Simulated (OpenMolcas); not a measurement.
## Run report: Cr⁴⁺, multiconfigurational calculation

- system: Cr⁴⁺, among 4 point charges of −3 e at 1.66 Å, square (D4h), whose field is part of the energies.
- method: state-averaged SS-CASPT2, IPEA shift 0.25, imaginary shift 0.1 hartree, closed shells 3s 3p correlated, active space 2 electrons in the shell 3d, basis ANO-RCC-VDZP, DKH2 scalar Hamiltonian, spin-orbit coupling by RASSI with atomic mean-field integrals (OpenMolcas)

## Input file
```
&GATEWAY
Coord
1

Cr 0.0 0.0 0.0
Basis=ANO-RCC-VDZP
Group=XYZ
NoMove
AngMom=0.0 0.0 0.0
AMFI
XField
2 Angstrom 0
1.660000 0.000000 0.000000 -3.000000
0.000000 1.660000 0.000000 -3.000000
&SEWARD
&RASSCF
FileOrb=start.orb
Symmetry=1
Spin=3
nActEl=2 0 0
Inactive=3 6
Ras2=5 0
CIRoot=10 10 1
SDav=10
CIMx=300
Iter=120 100
PrWF=0.3
OrbListing=Nothing
MaxOrb=0
>>> COPY $Project.JobIph JOB001
&RASSCF
FileOrb=start.orb
Symmetry=1
Spin=1
nActEl=2 0 0
Inactive=3 6
Ras2=5 0
CIRoot=15 15 1
SDav=15
CIMx=300
Iter=120 100
PrWF=0.3
OrbListing=Nothing
MaxOrb=0
>>> COPY $Project.JobIph JOB002
&RASSI
NrOfJobIphs=2 10 15
1 2 3 4 5 6 7 8 9 10
1 2 3 4 5 6 7 8 9 10 11 12 13 14 15
IphNames
JOB001
JOB002
EJob
SpinOrbit
DIPRint=1.0
SOCoupling=1000.0
Subsets=2
Property=9
'ANGMOM' 1 'ANGMOM' 2 'ANGMOM' 3 'MLTPL  1' 1 'MLTPL  1' 2 'MLTPL  1' 3
'AMFI' 1 'AMFI' 2 'AMFI' 3
SOProperty=3
'ANGMOM' 1 'ANGMOM' 2 'ANGMOM' 3
>>> COPY JOB001 $Project.JobIph
&CASPT2
Multistate=10 1 2 3 4 5 6 7 8 9 10
NoMult
Frozen=2 3
IPEA=0.25
Imaginary=0.1
MaxIter=60
WThr=0.0 0.3 0.05
PrWF=0.5
NoMix
>>> COPY JOB002 $Project.JobIph
&CASPT2
Multistate=15 1 2 3 4 5 6 7 8 9 10 11 12 13 14 15
NoMult
Frozen=2 3
IPEA=0.25
Imaginary=0.1
MaxIter=60
WThr=0.0 0.3 0.05
PrWF=0.5
NoMix
```

The file start.orb holds starting orbitals from an earlier step. A driver script formed the levels outside the program, from RASSI's spin-orbit matrix and the CASPT2 energies (for multi-state variants, the effective Hamiltonian), averaged over the components of each term or state. The log and the time are those of the CASPT2 step.

Hardware: 1 thread of Intel Xeon (Sapphire Rapids), 64 GiB of memory available, shared host.

Command:
```bash
OMP_NUM_THREADS=1 MOLCAS_MEM=1689 MOLCAS_PROJECT=a pymolcas a.inp > a.log  # once for each step of the input, in one work folder
```

## The program's output (extracts)
```
--- CASPT2 ---
Orbital specifications:
      -----------------------

      Symmetry species                           1   2
                                                ag  au
      Frozen orbitals                            2   3
      Inactive orbitals                          1   3
      Active orbitals                            5   0
      Secondary orbitals                         7  13
      Deleted orbitals                           0   0
      Number of basis functions                 15  19
Type of calculation                        SS-CASPT2
      Fock operator                              state-specific
      IPEA shift                                 0.25
      Real shift                                 0.00
      Imaginary shift                            0.10
      The input orbitals will be transformed to quasi-canonical
Reference energy:       -1061.4038024175
      E2 (Non-variational):      -0.2397202780
      Shift correction:          -0.0000801419
      E2 (Variational):          -0.2398004199
      Total energy:           -1061.6436028374
      Residual norm:              0.0000008621
      Reference weight:           0.96145
      Contributions to the CASPT2 correlation energy
      Active & Virtual Only:         -0.0066866923
      One Inactive Excited:          -0.0803545150
      Two Inactive Excited:          -0.1526790706
Reference energy:       -1061.4038024175
      E2 (Non-variational):      -0.2397202891
      Shift correction:          -0.0000801419
      E2 (Variational):          -0.2398004310
      Total energy:           -1061.6436028485
      Residual norm:              0.0000008621
      Reference weight:           0.96145
      Contributions to the CASPT2 correlation energy
      Active & Virtual Only:         -0.0066866935
      One Inactive Excited:          -0.0803545249
      Two Inactive Excited:          -0.1526790706
::    CASPT2 Root  1     Total energy:  -1061.64360284
::    CASPT2 Root  2     Total energy:  -1061.64360285
::    CASPT2 Root  3     Total energy:  -1061.62571418
::    CASPT2 Root  4     Total energy:  -1061.59174877
::    CASPT2 Root  5     Total energy:  -1061.54605073
::    CASPT2 Root  6     Total energy:  -1061.54383860
::    CASPT2 Root  7     Total energy:  -1061.54383860
::    CASPT2 Root  8     Total energy:  -1061.48588040
::    CASPT2 Root  9     Total energy:  -1061.48588042
::    CASPT2 Root 10     Total energy:  -1061.36017364
--- CASPT2 ---
Orbital specifications:
      -----------------------

      Symmetry species                           1   2
                                                ag  au
      Frozen orbitals                            2   3
      Inactive orbitals                          1   3
      Active orbitals                            5   0
      Secondary orbitals                         7  13
      Deleted orbitals                           0   0
      Number of basis functions                 15  19
Type of calculation                        SS-CASPT2
      Fock operator                              state-specific
      IPEA shift                                 0.25
      Real shift                                 0.00
      Imaginary shift                            0.10
      The input orbitals will be transformed to quasi-canonical
Reference energy:       -1061.3728973816
      E2 (Non-variational):      -0.2483216407
      Shift correction:          -0.0000989558
      E2 (Variational):          -0.2484205966
      Total energy:           -1061.6213179782
      Residual norm:              0.0000001785
      Reference weight:           0.95903
      Contributions to the CASPT2 correlation energy
      Active & Virtual Only:         -0.0122421784
      One Inactive Excited:          -0.0809829585
      Two Inactive Excited:          -0.1550965039
Reference energy:       -1061.3482546977
      E2 (Non-variational):      -0.2474868463
      Shift correction:          -0.0000900867
      E2 (Variational):          -0.2475769329
      Total energy:           -1061.5958316306
      Residual norm:              0.0000004259
      Reference weight:           0.95905
      Contributions to the CASPT2 correlation energy
      Active & Virtual Only:         -0.0094706920
      One Inactive Excited:          -0.0851860166
      Two Inactive Excited:          -0.1528301377
::    CASPT2 Root  1     Total energy:  -1061.62131798
::    CASPT2 Root  2     Total energy:  -1061.59583163
::    CASPT2 Root  3     Total energy:  -1061.59583145
::    CASPT2 Root  4     Total energy:  -1061.56229982
::    CASPT2 Root  5     Total energy:  -1061.55860121
::    CASPT2 Root  6     Total energy:  -1061.51491973
::    CASPT2 Root  7     Total energy:  -1061.51047577
::    CASPT2 Root  8     Total energy:  -1061.47553037
::    CASPT2 Root  9     Total energy:  -1061.47553038
::    CASPT2 Root 10     Total energy:  -1061.46378463
::    CASPT2 Root 11     Total energy:  -1061.41628577
::    CASPT2 Root 12     Total energy:  -1061.41628578
::    CASPT2 Root 13     Total energy:  -1061.33824371
::    CASPT2 Root 14     Total energy:  -1061.31486971
::    CASPT2 Root 15     Total energy:  -1061.22345212
```

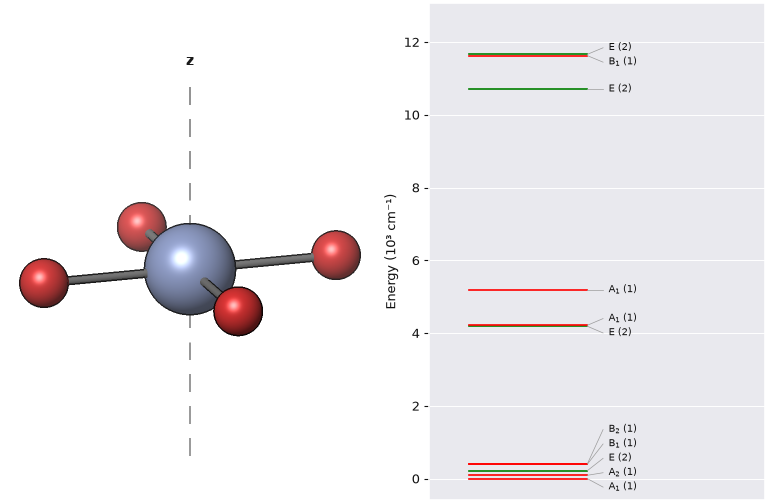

**Figure 1.** Cr⁴⁺ (3d²) among 4 point charges of −3 e at 1.66 Å, arranged as: square (D4h), with its levels. Labels give the representation in O, Td, D4 or D3 as the site allows (double group for half-integer spin) where it could be assigned and, in brackets, the degeneracy; spin-free states, where drawn, share the zero of the spin-orbit levels. The ground level is A₁, non-degenerate, 99 % from states of spin multiplicity 3. The next level lies at 91 cm⁻¹ (A₂).

## Key numbers

| quantity | value |
| --- | --- |
| outcome | converged |
| energy of the lowest spin-free term | −1061.64360 hartree |
| energy of the lowest spin-orbit level | −1061.64475 hartree |
| CASPT2 correlation energy | −0.2398 hartree |
| largest spread among components of a term | 0.0 cm⁻¹ |
| lowest reference weight | 0.959 |
| wall time | 1.8 s |

## Notes

Caveats: point charges lack covalency, field too small at true ligand charges.
